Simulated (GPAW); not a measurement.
**Diamond (Fd-3m, 2 atoms a cell): one start, several treatments of the self-energy**

Aim: compare treatments of exchange, screening and correlation for the gap of Diamond (Fd-3m, 2 atoms a cell).

Calculated with GPAW 26.7.0; LDA and many-body steps on it, plane waves.

**What was measured.**

- Gap 5.47 eV: experimental band gap used as input; bulk crystal (quoted in “Enhanced Electron Emission Performance and Air‐Surface Stability in ScO‐Terminated Diamond for Thermionic Energy Converters”, 2024, pmc:11600692).

- Gap 5.5 eV: band gap, experimental literature value; bulk crystal (quoted in “Fermi level pinning by defects can explain the large reported carbon 1s binding energy variations in diamond”, 2019, arxiv:1902.02958).

Most raw output is cut from this account.

### Step 1. Starting point

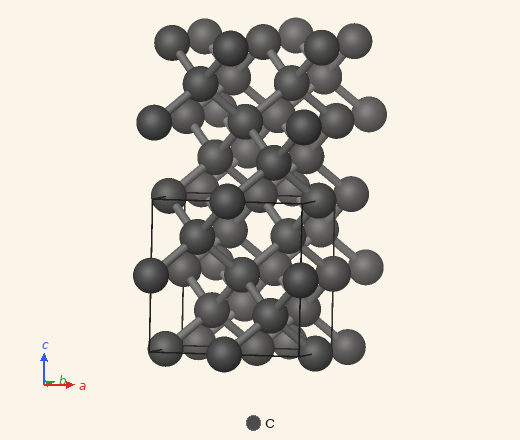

Start, viewed slightly off an axis; carbon dark grey. 1×2×2 cells are drawn. This picture shows the conventional cell, with its axes. Some periodic images of atoms are drawn too.

Coordinates:

```xyz
2
Lattice="0.0000 1.7834 1.7834 1.7834 0.0000 1.7834 1.7834 1.7834 0.0000" Properties=species:S:1:pos:R:3 pbc="T T T"
C     0.0000    0.0000    0.0000
C     0.8917    0.8917    0.8917
```

The cell and positions come from the Crystallography Open Database and are kept as given unless a step says otherwise.

### Step 2. Empty states on the mesh, 8×8×8 mesh, 69 bands

This step: GPAW 26.7.0; DFT, LDA, plane waves, PAW.

The sums over transitions need many empty states on a uniform mesh; this step solves for them.

run.py reads:

```python
import json
import numpy as np
from gpaw.mpi import world
from gpaw import GPAW

calc = GPAW('gs.gpw').fixed_density(kpts={'size': (8, 8, 8), 'gamma': True},
    parallel={'domain': 1, 'band': 1},
    txt='nscf.txt')
calc.diagonalize_full_hamiltonian(nbands=69)
calc.write('full.gpw', mode='all')
res = {}
kpts = calc.get_ibz_k_points()
res['kpts'] = kpts
res['eigenvalues'] = [calc.get_eigenvalues(kpt=k) for k in range(len(kpts))]
res['n_electrons'] = calc.get_number_of_electrons()

if world.rank == 0:
    with open('result.json', 'w') as f:
        json.dump(res, f, default=lambda x: x.tolist())
```

Run with:

```
$ mpirun -n 12 gpaw python run.py
```

It took 11 s on 12 MPI ranks of Arm Neoverse V1, shared host; peak memory 1.8 GiB; 61 s of CPU time.

This step gave:

* gap: 4.102 eV
* k of the valence top: 0, 0, 0
* k of the conduction bottom: 0.375, 0.375, 0
* least direct gap: 5.548 eV
* k points computed: 29
* lowest point of the top converged band, above the valence top: 158.9773 eV

On this mesh the gap is 4.102 eV.

### Step 3. G0W0, Godby-Needs plasmon pole

G0W0 replaces the xc potential by the self-energy, built once from these orbitals. Only a window of levels is corrected, while the sums run over the empty bands that the input names.

This step: G0W0 with a vertex from the rALDA kernel on LDA, plane waves, PAW.

run.py reads:

```python
import json
import numpy as np
from gpaw.mpi import world
from gpaw.response.g0w0 import G0W0

gw = G0W0('full.gpw',
    filename='gw',
    kpts=[0, 12],
    bands=(2, 6),
    ecut=175,
    nbands=59,
    integrate_gamma='WS',
    ppa=True,
    xc='rALDA',
    fxc_mode=None,
    fxc_modes=['GWP', 'GWS', 'GWG'],
    do_GW_too=True)
gw.calculate()
res = {mode: {k: v for k, v in r.items() if k != 'sigma_eskwn'}
       for mode, r in gw.all_results.items()}

if world.rank == 0:
    with open('result.json', 'w') as f:
        json.dump(res, f, default=lambda x: x.tolist())
```

Run with:

```
$ mpirun -n 12 gpaw python run.py
```

It took 2.3 min on 12 MPI ranks; peak memory 2.5 GiB.

This step gave:

- gap with the vertex in the polarisability: 5.281 eV
- gap with the vertex in the self-energy: 5.506 eV
- gap with the vertex in both: 5.409 eV
- G0W0 gap on the points computed: 5.377 eV
- least direct G0W0 gap on the computed points: 7.281 eV
- Z at the valence top: 0.8298
- Z at the conduction bottom: 0.8411
- starting gap on the mesh: 4.102 eV
- k of the valence top: 0, 0, 0
- k of the conduction bottom: 0.375, 0.375, 0

The gap on the mesh goes from 4.10 eV to 5.38 eV, a correction of +1.28 eV.

### Step 4. G0W0 with rALDA vertex

Edit run.py of step 3 so:

```diff
@@ -9,4 +9,4 @@
     bands=(2, 6),
-    ecut=175,
-    nbands=59,
+    ecut=105,
+    nbands=27,
     integrate_gamma='WS',
@@ -14,5 +14,3 @@
     xc='rALDA',
-    fxc_mode=None,
-    fxc_modes=['GWP', 'GWS', 'GWG'],
-    do_GW_too=True)
+    fxc_mode='GWG')
 gw.calculate()
```

Run with:

```
$ mpirun -n 12 gpaw python run.py
```

Elapsed: 48 s, on 12 MPI ranks; peak memory 2.3 GiB; 5.7 min of CPU time.

Numbers from this step:

* quasiparticle gap on the points computed: 5.284 eV
* least direct quasiparticle gap on the computed points: 7.205 eV
* Z at the valence top: 0.8363
* Z at the conduction bottom: 0.8493
* starting gap on the mesh: 4.102 eV
* k of the valence top: 0, 0, 0
* k of the conduction bottom: 0.375, 0.375, 0

Against G0W0 in GPAW (8×8×8 mesh, 59 bands, screening to 175 eV, Godby-Needs plasmon pole), the gap moves by −0.094 eV.

### Step 5. The runs together

Times are wall times on 12 MPI ranks of Arm Neoverse V1, shared host. The host was busy with other work, so they are no guide to cost.

| run | mesh | bands | screening cutoff (eV) | DFT gap (eV) | gap on the mesh (eV) | direct (eV) | time |
| --- | --- | --- | --- | --- | --- | --- | --- |
| G0W0, Godby-Needs plasmon pole | 8×8×8 | 59 | 175 | 4.102 | 5.377 | 7.281 | 2.3 min |
| G0W0 with rALDA vertex | 8×8×8 | 27 | 105 | 4.102 | 5.284 | 7.205 | 48 s |

### Step 6. Outcome

```json
{"G0W0, Godby-Needs plasmon pole": "5.377 eV", "G0W0 with rALDA vertex": "5.284 eV", "known limits": "not at the basis limit"}
```

**Reading.** G0W0 with rALDA vertex: −0.094 eV against G0W0, Godby-Needs plasmon pole, at other bands or cutoff, so not like for like. With the rALDA kernel as a vertex the gap is 5.28 eV (in the polarisability), 5.51 eV (in the self-energy) and 5.41 eV (in both), against 5.38 eV without. Against experiment, by G0W0, Godby-Needs plasmon pole: the gap of 5.38 eV lies −0.09 eV from the measured 5.47 eV (kind not stated, quoted 2024); the gap of 5.38 eV lies −0.12 eV from the measured 5.5 eV (kind not stated, quoted 2019). These are gaps on the mesh, at modest bands and cutoff. The calculation has static nuclei and no excitons; a measured gap holds zero-point and thermal motion, which mostly lowers it. Bands and cutoff are finite, so the gap is not at the basis limit. The miss can reach some tenths of an eV and take either sign; the mesh is an error of its own. These stock PAW sets were not made for GW. In the G0W0 runs levels were corrected at 2 k points alone, so a gap called «on the mesh» is the least over those, and an edge elsewhere would be missed.

[Paths, hosts, dates, memory and timing lines, banners, echoed tables and standing remarks are left out of the program output.]

[Logs are printed without paths, hosts, clocks, repeated set-up lines and the standing remarks that a program may print on its own settings, such as how far it seeks lower states.]

[Runs of the session that timed out or met a known fault of the program may be left out.]

[Hosts, paths, dates, database ids (printed as entryN), source tags and the programs' standing remarks are cut or masked in the printed files.]
